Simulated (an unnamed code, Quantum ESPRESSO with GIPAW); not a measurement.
## Si: from the crystal structure to its NMR spectrum

Aim: the magnetic shielding of every site in Si.

Main program and level: Quantum ESPRESSO with GIPAW 8.0dev (patched build); DFT, PBEsol, plane-wave PAW (pslibrary 1.0.0 recipes), scalar-relativistic, GIPAW; a patched development version of the program.

This is not the structure that Si takes at ambient pressure and room temperature (diamond type); it is a model or a phase of other conditions.

### Step 1. The structure

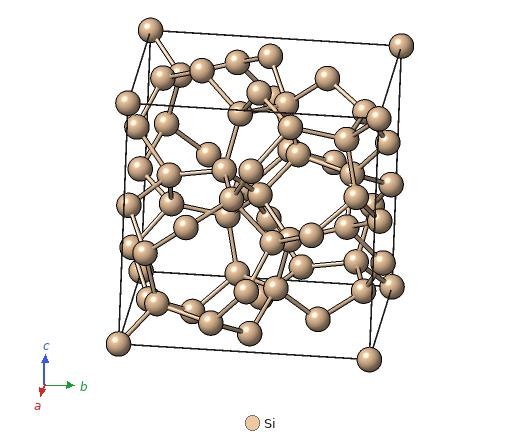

Start, viewed slightly off an axis; silicon light orange. This picture shows the conventional cell, with its axes. Bonds to atoms that aren't drawn are left out. Some periodic images of atoms are drawn too.

The cell is a computed entry of the Materials Project; it need not be the form that is stable at ambient conditions.

A relaxation of the atoms beforehand (Quantum ESPRESSO with GIPAW) moved none by more than 0.003 Å.

### Step 2. The SCF step

First the ground state. The response equations take the occupied wavefunctions as exact, so conv_thr is set much tighter than for an energy. No empty states are asked for: the response is solved without them. The mesh has a spacing of 0.18 Å⁻¹ at most. The PAW files were made with ld1.x from the pslibrary 1.0.0 recipes, with GIPAW reconstruction switched on.

The input, scf.in:

```
&control
  calculation = 'scf'
  prefix = 'x'
  outdir = './tmp/'
  pseudo_dir = './'
/
&system
  ibrav = 0
  nat = 23
  ntyp = 1
  ecutwfc = 55
  ecutrho = 330
  nbnd = 46
/
&electrons
  conv_thr = 1.0d-10
  mixing_beta = 0.7
  electron_maxstep = 100
/
ATOMIC_SPECIES
  Si 28.085 Si.pbesol-n-kjpaw_psl.1.0.0-gipaw.UPF
CELL_PARAMETERS angstrom
  -5.02529467 5.02529467 5.02529467
  5.02529467 -5.02529467 5.02529467
  5.02529467 5.02529467 -5.02529467
ATOMIC_POSITIONS crystal
  Si 0.50000000 0.75000000 0.25000000
  Si 0.50000000 0.25000000 0.75000000
  Si 0.25000000 0.50000000 0.75000000
  Si 0.75000000 0.50000000 0.25000000
  Si 0.75000000 0.25000000 0.50000000
  Si 0.25000000 0.75000000 0.50000000
  Si 0.00000000 0.00000000 0.27126527
  Si -0.00000000 0.27126527 -0.00000000
  Si 0.27126527 -0.00000000 0.00000000
  Si 0.72873473 0.72873473 0.72873473
  Si -0.00000000 -0.00000000 -0.00000000
  Si 0.72758706 0.16899100 0.72758706
  Si 0.44140394 -0.00000000 0.27241294
  Si 0.27241294 -0.00000000 0.44140394
  Si 0.55859606 0.83100900 0.55859606
  Si 0.27241294 0.44140394 0.00000000
  Si 0.44140394 0.27241294 -0.00000000
  Si 0.72758706 0.72758706 0.16899100
  Si 0.00000000 0.27241294 0.44140394
  Si 0.55859606 0.55859606 0.83100900
  Si -0.00000000 0.44140394 0.27241294
  Si 0.16899100 0.72758706 0.72758706
  Si 0.83100900 0.55859606 0.55859606
K_POINTS automatic
  5 5 5 0 0 0
```

Run with:

```console
$ mpirun -np 8 pw.x -nk 8 -in scf.in > scf.out
```

The program printed:

```text
using ibrav=0 with symmetry is DISCOURAGED, use correct ibrav instead

     bravais-lattice index     =            0
     lattice parameter (alat)  =      16.4483  a.u.
     unit-cell volume          =    3425.6358 (a.u.)^3
     number of atoms/cell      =           23
     number of atomic types    =            1
     number of electrons       =        92.00
     number of Kohn-Sham states=           46
     kinetic-energy cutoff     =      55.0000  Ry
     charge density cutoff     =     330.0000  Ry
     scf convergence threshold =      1.0E-10
     mixing beta               =       0.7000
     number of iterations used =            8  plain     mixing
     Exchange-correlation= SLA-PW-PSX-PSC
                           (   1   4  10   8   0   0   0)
[...]
Si                4.00    28.08500     Si( 1.00)

     24 Sym. Ops. (no inversion) found
[...]
number of k points=    10
[...]
Dense  grid:   346867 G-vectors     FFT dimensions: (  96,  96,  96)

     Smooth grid:   189073 G-vectors     FFT dimensions: (  80,  80,  80)

     Initial potential from superposition of free atoms

     starting charge      91.9876, renormalised to      92.0000
     Starting wfcs are   92 randomized atomic wfcs

     Self-consistent Calculation

     iteration #  1     ecut=    55.00 Ry     beta= 0.70
     Davidson diagonalization with overlap
     ethr =  1.00E-02,  avg # of iterations =  2.0

     Threshold (ethr) on eigenvalues was too large:
     Diagonalizing with lowered threshold

     Davidson diagonalization with overlap
     ethr =  6.81E-04,  avg # of iterations =  2.0

     total energy              =   -1049.44753089 Ry
     estimated scf accuracy    <       0.68590586 Ry

     iteration #  2     ecut=    55.00 Ry     beta= 0.70
     Davidson diagonalization with overlap
     ethr =  7.46E-04,  avg # of iterations =  2.0

     total energy              =   -1049.50424359 Ry
     estimated scf accuracy    <       0.04368572 Ry

     iteration #  3     ecut=    55.00 Ry     beta= 0.70
[...]
total energy              =   -1049.51543146 Ry
     estimated scf accuracy    <       0.01104499 Ry

[...]
total energy              =   -1049.51947443 Ry
[...]
iteration # 15     ecut=    55.00 Ry     beta= 0.70
     Davidson diagonalization with overlap
     ethr =  1.76E-13,  avg # of iterations =  3.1

     total energy              =   -1049.51947443 Ry
     estimated scf accuracy    <          2.3E-10 Ry

     iteration # 16     ecut=    55.00 Ry     beta= 0.70
     Davidson diagonalization with overlap
     ethr =  1.76E-13,  avg # of iterations =  3.4

     End of self-consistent calculation
     [one-electron energies left out]

!    total energy              =   -1049.51947443 Ry
     total all-electron energy =    -13317.308684 Ry
     estimated scf accuracy    <          1.4E-12 Ry

     The total energy is the sum of the following terms:
     one-electron contribution =      36.09306311 Ry
     hartree contribution      =      24.14452064 Ry
     xc contribution           =    -139.42248711 Ry
     ewald contribution        =    -174.92349078 Ry
     one-center paw contrib.   =    -795.41108029 Ry

     convergence has been achieved in  16 iterations
[...]
JOB DONE.
```

The job ended after 3.1 min (8 MPI ranks of Arm Neoverse V2, shared host; peak memory 4.5 GiB; 25 min of CPU time).

It converged in 16 cycles to an estimated accuracy of 1e-12 Ry, on 10 irreducible k-points.

### Step 3. GIPAW: job nmr

The job finds the current that a weak uniform field induces (applied as a long wave, q_gipaw) and the field that this current makes at each nucleus. On atoms with p or d valence electrons much of the paramagnetic part arises close to the nucleus, where the PAW partial waves rebuild the true states. pawproj makes the reconstruction use the PAW data sets' own projectors.

The input, nmr.in:

```
&inputgipaw
  job = 'nmr'
  prefix = 'x'
  tmp_dir = './tmp/'
  restart_mode = 'from_scratch'
  verbosity = 'low'
  q_gipaw = 0.01
  spline_ps = .true.
  conv_threshold = 1.0d-11
  use_nmr_macroscopic_shape = .false.
  pawproj(1) = .true.
/
```

Run with:

```console
$ mpirun -np 8 gipaw.x -in nmr.in > nmr.out
```

The program printed:

```text
[banner, memory and clock lines left out]
[a note of our patched build left out]

     Parallelizing q-star over 1 images

     IMPORTANT: XC functional enforced from input :
     Exchange-correlation= PBESOL
                           (   1   4  10   8   0   0   0)
     Any further DFT definition will be discarded
     Please, verify this is what you really want

[...]
alpha_pv=     22.5482 eV

     spline_ps is .false., expect some extrapolation errors

     q-space interpolation up to    66.00 Rydberg

     GIPAW job: nmr
     NMR macroscopic correction: no
[...]
Computing the magnetic susceptibility     isolve=0    ethr=  0.1000E-10
     Starting from scratch
     k-point #    1 of    10      pool #  1    cpu time:       1.2
[...]
End of magnetic susceptibility calculation

     f-sum rule (1st term):
           -94.9317          0.0000         -0.0000
             0.0000        -94.9317          0.0000
            -0.0000         -0.0000        -94.9317

     f-sum rule (2nd term):
            -0.5403          0.0000          0.0000
             0.0000         -0.5403          0.0000
             0.0000          0.0000         -0.5403

     f-sum rule (should be   -95.4721):
           -95.4720          0.0000         -0.0000
             0.0000        -95.4720          0.0000
            -0.0000         -0.0000        -95.4720

[... susceptibilities left out ...]
     Contributions to the NMR chemical shifts: -------------------------------

     Macroscopic shape contribution in ppm:                    0.00
             0.0000          0.0000          0.0000
             0.0000          0.0000          0.0000
             0.0000          0.0000          0.0000

     Core contribution in ppm:

     Atom  1  Si  pos: (  0.288675 -0.000000  0.577350)  core sigma:         836.91
     Atom  2  Si  pos: (  0.288675  0.577350  0.000000)  core sigma:         836.91
     Atom  3  Si  pos: (  0.577350  0.288675  0.000000)  core sigma:         836.91
     Atom  4  Si  pos: (  0.000000  0.288675  0.577350)  core sigma:         836.91
     Atom  5  Si  pos: (  0.000000  0.577350  0.288675)  core sigma:         836.91
     Atom  6  Si  pos: (  0.577350 -0.000000  0.288675)  core sigma:         836.91
     Atom  7  Si  pos: (  0.156615  0.156615 -0.156615)  core sigma:         836.91
     Atom  8  Si  pos: (  0.156615 -0.156615  0.156615)  core sigma:         836.91
     Atom  9  Si  pos: ( -0.156615  0.156615  0.156615)  core sigma:         836.91
     Atom 10  Si  pos: (  0.420735  0.420735  0.420735)  core sigma:         836.91
[...]
Atom 22  Si  pos: (  0.742578  0.097567  0.097567)  core sigma:         836.91
     Atom 23  Si  pos: (  0.165228  0.479783  0.479783)  core sigma:         836.91

     Bare contribution in ppm:

     Atom  1  Si  pos: (  0.288675 -0.000000  0.577350)  bare sigma:          -8.37
[...]
Atom  2  Si  pos: (  0.288675  0.577350  0.000000)  bare sigma:          -8.37
[...]
Atom  3  Si  pos: (  0.577350  0.288675  0.000000)  bare sigma:          -8.37
[...]
Atom  4  Si  pos: (  0.000000  0.288675  0.577350)  bare sigma:          -8.37
[...]
Atom  5  Si  pos: (  0.000000  0.577350  0.288675)  bare sigma:          -8.37
[...]
Atom  6  Si  pos: (  0.577350 -0.000000  0.288675)  bare sigma:          -8.37
[...]
Atom  7  Si  pos: (  0.156615  0.156615 -0.156615)  bare sigma:          -5.07
[...]
Atom  8  Si  pos: (  0.156615 -0.156615  0.156615)  bare sigma:          -5.07
[...]
Atom  9  Si  pos: ( -0.156615  0.156615  0.156615)  bare sigma:          -5.07
[...]
Atom 10  Si  pos: (  0.420735  0.420735  0.420735)  bare sigma:          -5.07
[...]
Atom 22  Si  pos: (  0.742578  0.097567  0.097567)  bare sigma:         -12.44
[...]
Atom 23  Si  pos: (  0.165228  0.479783  0.479783)  bare sigma:         -12.44
[...]
Diamagnetic contribution in ppm:

     Atom  1  Si  pos: (  0.288675 -0.000000  0.577350)  dia sigma:           1.74
[...]
Atom  2  Si  pos: (  0.288675  0.577350  0.000000)  dia sigma:           1.74
[...]
Atom  3  Si  pos: (  0.577350  0.288675  0.000000)  dia sigma:           1.74
[...]
Atom  4  Si  pos: (  0.000000  0.288675  0.577350)  dia sigma:           1.74
[...]
Atom  5  Si  pos: (  0.000000  0.577350  0.288675)  dia sigma:           1.74
[...]
Atom  6  Si  pos: (  0.577350 -0.000000  0.288675)  dia sigma:           1.74
[...]
Atom  7  Si  pos: (  0.156615  0.156615 -0.156615)  dia sigma:           1.79
[...]
Atom  8  Si  pos: (  0.156615 -0.156615  0.156615)  dia sigma:           1.79
[...]
Atom  9  Si  pos: ( -0.156615  0.156615  0.156615)  dia sigma:           1.79
[...]
Atom 10  Si  pos: (  0.420735  0.420735  0.420735)  dia sigma:           1.79
[...]
Paramagnetic US occ-occ contribution in ppm:

     Atom  1  Si  pos: (  0.288675 -0.000000  0.577350)  para_oo sigma:          -1.14
[...]
Atom  2  Si  pos: (  0.288675  0.577350  0.000000)  para_oo sigma:          -1.14
[...]
Atom  3  Si  pos: (  0.577350  0.288675  0.000000)  para_oo sigma:          -1.14
[...]
Atom  4  Si  pos: (  0.000000  0.288675  0.577350)  para_oo sigma:          -1.14
[...]
Atom  5  Si  pos: (  0.000000  0.577350  0.288675)  para_oo sigma:          -1.14
[...]
Atom  6  Si  pos: (  0.577350 -0.000000  0.288675)  para_oo sigma:          -1.14
[...]
Atom  7  Si  pos: (  0.156615  0.156615 -0.156615)  para_oo sigma:          -1.20
[...]
Atom  8  Si  pos: (  0.156615 -0.156615  0.156615)  para_oo sigma:          -1.20
[...]
Atom  9  Si  pos: ( -0.156615  0.156615  0.156615)  para_oo sigma:          -1.20
[...]
Atom 10  Si  pos: (  0.420735  0.420735  0.420735)  para_oo sigma:          -1.20
[...]
Atom 22  Si  pos: (  0.742578  0.097567  0.097567)  para_oo sigma:          -1.09
[...]
Atom 23  Si  pos: (  0.165228  0.479783  0.479783)  para_oo sigma:          -1.09
[...]
Paramagnetic US L_R Q_R contribution in ppm:

     Atom  1  Si  pos: (  0.288675 -0.000000  0.577350)  para_lq sigma:          23.77
[...]
Atom  2  Si  pos: (  0.288675  0.577350  0.000000)  para_lq sigma:          23.77
[...]
Atom  3  Si  pos: (  0.577350  0.288675  0.000000)  para_lq sigma:          23.77
[...]
Atom  4  Si  pos: (  0.000000  0.288675  0.577350)  para_lq sigma:          23.77
[...]
Atom  5  Si  pos: (  0.000000  0.577350  0.288675)  para_lq sigma:          23.77
[...]
Atom  6  Si  pos: (  0.577350 -0.000000  0.288675)  para_lq sigma:          23.77
[...]
Atom  7  Si  pos: (  0.156615  0.156615 -0.156615)  para_lq sigma:          23.99
[...]
Atom  8  Si  pos: (  0.156615 -0.156615  0.156615)  para_lq sigma:          23.99
[...]
Atom  9  Si  pos: ( -0.156615  0.156615  0.156615)  para_lq sigma:          23.99
[...]
Atom 10  Si  pos: (  0.420735  0.420735  0.420735)  para_lq sigma:          23.99
[...]
Atom 22  Si  pos: (  0.742578  0.097567  0.097567)  para_lq sigma:          23.62
[...]
Atom 23  Si  pos: (  0.165228  0.479783  0.479783)  para_lq sigma:          23.62
[...]
Total NMR chemical shifts in ppm: ---------------------------------------
     (adopting the Simpson convention for anisotropy and asymmetry)-----------

     Atom  1  Si  pos: (  0.288675 -0.000000  0.577350)  Total sigma:         400.10
           346.7291          0.0000          0.0000
             0.0000        426.7886         42.4225
             0.0000        -42.4225        426.7886

     Si      1    anisotropy:    -80.06    eta:    0.0000
[...]
Atom  2  Si  pos: (  0.288675  0.577350  0.000000)  Total sigma:         400.10
[... its tensor is left out ...]
     Atom  3  Si  pos: (  0.577350  0.288675  0.000000)  Total sigma:         400.10
[... its tensor is left out ...]
     Atom  4  Si  pos: (  0.000000  0.288675  0.577350)  Total sigma:         400.10
[... its tensor is left out ...]
     Atom  5  Si  pos: (  0.000000  0.577350  0.288675)  Total sigma:         400.10
[... its tensor is left out ...]
     Atom  6  Si  pos: (  0.577350 -0.000000  0.288675)  Total sigma:         400.10
[... its tensor is left out ...]
     Atom  7  Si  pos: (  0.156615  0.156615 -0.156615)  Total sigma:         421.31
           421.3081         17.8351        -17.8351
            17.8351        421.3081        -17.8351
           -17.8351        -17.8351        421.3081

     Si      7    anisotropy:     53.51    eta:    0.0000
[...]
Atom  8  Si  pos: (  0.156615 -0.156615  0.156615)  Total sigma:         421.31
[... its tensor is left out ...]
     Atom  9  Si  pos: ( -0.156615  0.156615  0.156615)  Total sigma:         421.31
[... its tensor is left out ...]
     Atom 10  Si  pos: (  0.420735  0.420735  0.420735)  Total sigma:         421.31
[... its tensor is left out ...]
     Atom 11  Si  pos: (  0.000000  0.000000  0.000000)  Total sigma:         312.15
           312.1499          0.0000         -0.0000
            -0.0000        312.1499          0.0000
            -0.0000         -0.0000        312.1499

     Si     11    anisotropy:      0.00    eta:    0.0000
[...]
Atom 12  Si  pos: (  0.097567  0.742578  0.097567)  Total sigma:         347.90
           316.6738          8.6323         46.4711
            10.6557        410.3436         10.6557
            46.4711          8.6323        316.6738

     Si     12    anisotropy:   -116.54    eta:    0.7016
[...]
Atom 13  Si  pos: ( -0.097567  0.412122  0.097567)  Total sigma:         347.90
[... its tensor is left out ...]
     Atom 14  Si  pos: (  0.097567  0.412122 -0.097567)  Total sigma:         347.90
[... its tensor is left out ...]
     Atom 15  Si  pos: (  0.479783  0.165228  0.479783)  Total sigma:         347.90
[... its tensor is left out ...]
     Atom 16  Si  pos: (  0.097567 -0.097567  0.412122)  Total sigma:         347.90
[... its tensor is left out ...]
     Atom 17  Si  pos: ( -0.097567  0.097567  0.412122)  Total sigma:         347.90
[... its tensor is left out ...]
     Atom 18  Si  pos: (  0.097567  0.097567  0.742578)  Total sigma:         347.90
[... its tensor is left out ...]
     Atom 19  Si  pos: (  0.412122  0.097567 -0.097567)  Total sigma:         347.90
[... its tensor is left out ...]
     Atom 20  Si  pos: (  0.479783  0.479783  0.165228)  Total sigma:         347.90
[... its tensor is left out ...]
     Atom 21  Si  pos: (  0.412122 -0.097567  0.097567)  Total sigma:         347.90
[... its tensor is left out ...]
     Atom 22  Si  pos: (  0.742578  0.097567  0.097567)  Total sigma:         347.90
[... its tensor is left out ...]
     Atom 23  Si  pos: (  0.165228  0.479783  0.479783)  Total sigma:         347.90
[... its tensor is left out ...]
```

Run time: 24 min. Hardware: 8 MPI ranks; peak memory 2.4 GiB.

The f-sum rule is met to 1.0e-4 of 95.5 (1.0e-4 %). Converged shieldings require that this miss be small, but a small miss does not prove them.

From the symmetric part of each tensor, with principal values σ11 ≤ σ22 ≤ σ33: σ_iso is their mean, the span is σ33 − σ11 and the skew 3(σ_iso − σ22)/span. (gipaw.x prints an anisotropy in another convention.)

| site | atom no. | atoms in cell | σ_iso (ppm) | span (ppm) | skew |
| --- | --- | --- | --- | --- | --- |
| Si(1) | 1 | 6 | 400.1 | 80.1 | -1.00 |
| Si(2) | 7 | 4 | 421.3 | 53.5 | 1.00 |
| Si(3) | 11 | 1 | 312.1 | 0.0 | - |
| Si(4) | 12 | 12 | 347.9 | 143.8 | -0.24 |

The macroscopic shape term is switched off. For a spherical sample the valence susceptibility of this run would add about 6 ppm to every site, a rough estimate, since the susceptibility converges slowly and lacks part of the PAW terms. Differences within the crystal don't depend on it, but shieldings of different compounds can't be compared to better than a few ppm without it.

Si(3) sits on cubic site symmetry, where the tensor must be isotropic. An axis of order three or more runs through Si(1) and Si(2), so two principal values coincide and the skew is ±1. In this run the largest span is that of Si(4) (site symmetry m), with principal values 270.2, 359.5 and 414.0 ppm.

### Step 4. Sites, surroundings and shifts

A shielding is counted from the bare nucleus and a shift from a reference compound, with the opposite sign. A fitted line does better than one reference, as its slope takes up part of the functional's error.

To turn shieldings into shifts, lines fitted to measured solids are used. 29Si bound to N, or without O or F neighbours: δ = (333.2 − σ) / 1.054, zero at TMS, fitted to 6 measured values, from LiSiNO, Si2N2O, Si3N4 and SiC, with a scatter of 4.8 ppm r.m.s., with σ taken with the shape term of a sphere (6.5 ppm here). Kinds of site that fitted badly were split off after the misses were seen, so the scatter is that of the points kept.

Covalently bonded atoms count as neighbours within 1.18 times the sum of their radii. Otherwise a cation's neighbours lie within 1.2 times its shortest bond (1.3 for large cations, each anion's radius taken off where they differ), and an anion's are the cations that count it.

| site | atom no. | atoms in cell | surroundings | bonds (Å) | δ_iso (ppm) |
| --- | --- | --- | --- | --- | --- |
| Si(1) | 1 | 6 | 4 Si neighbours | 2.357 | -69.7 |
| Si(2) | 7 | 4 | 4 Si neighbours | 2.34 to 2.36 | -89.8 |
| Si(3) | 11 | 1 | 4 Si neighbours | 2.361 | 13.8 |
| Si(4) | 12 | 12 | 4 Si neighbours | 2.34 to 2.40 | -20.1 |

The 4 Si sites spread over 109.2 ppm in shielding, from Si(3) (least shielded) to Si(2).

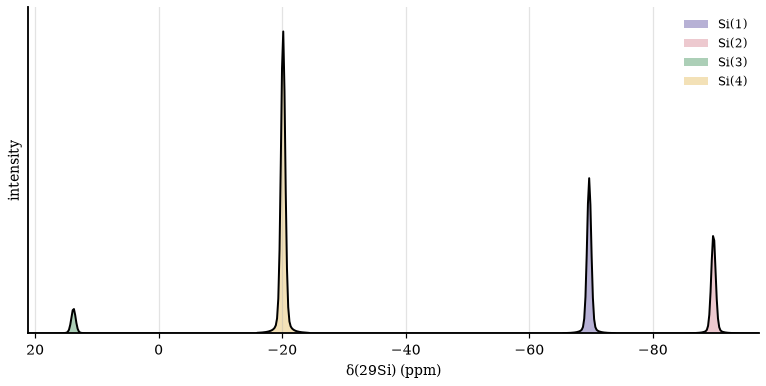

Simulated spectrum: 29Si MAS at 40 kHz, 14.1 T (119.4 MHz), lines broadened by 0.8 ppm; rigid lattice, with dipolar and J couplings left out. Lines over 1.5 % of the strongest (ppm: area): 13.8: 0.08, -20.1: 1.00, -69.7: 0.50, -89.8: 0.34.

At this broadening the 4 isotropic lines are resolved.

### Step 5. Outcome

```json
{
  "29Si shift": "13.8, -20.1, -69.7, -89.8 ppm"
}
```

**Reading.** 29Si has 4 sites, in the ratio 1:12:6:4: Si(3) (4 Si neighbours) at a shift of 13.8, Si(4) (4 Si neighbours) at a shift of -20.1, Si(1) (4 Si neighbours) at a shift of -69.7 and Si(2) (4 Si neighbours) at a shift of -89.8 ppm. No sound run at another cutoff or mesh is at hand, so convergence rests on the f-sum rule and on experience with these files. This build of gipaw.x prints that it is not audited and that its numbers are no references by themselves. It also reports spline_ps as false although the input sets it; why was not traced. The field gradients use PAW files made for PBE.

[Banner, clock, file and message-heading lines were taken out of the pw.x and gipaw.x logs.]

[Logs are printed without paths, hosts, clocks, repeated set-up lines and the standing remarks that a program may print on its own settings, such as how far it seeks lower states.]

[Hosts, paths, dates, database ids (printed as entryN), source tags and the programs' standing remarks are cut or masked in the printed files.]

[Where no reference line passes its bar on scatter, no shift is given, so a measured shift of this compound may stand uncompared.]
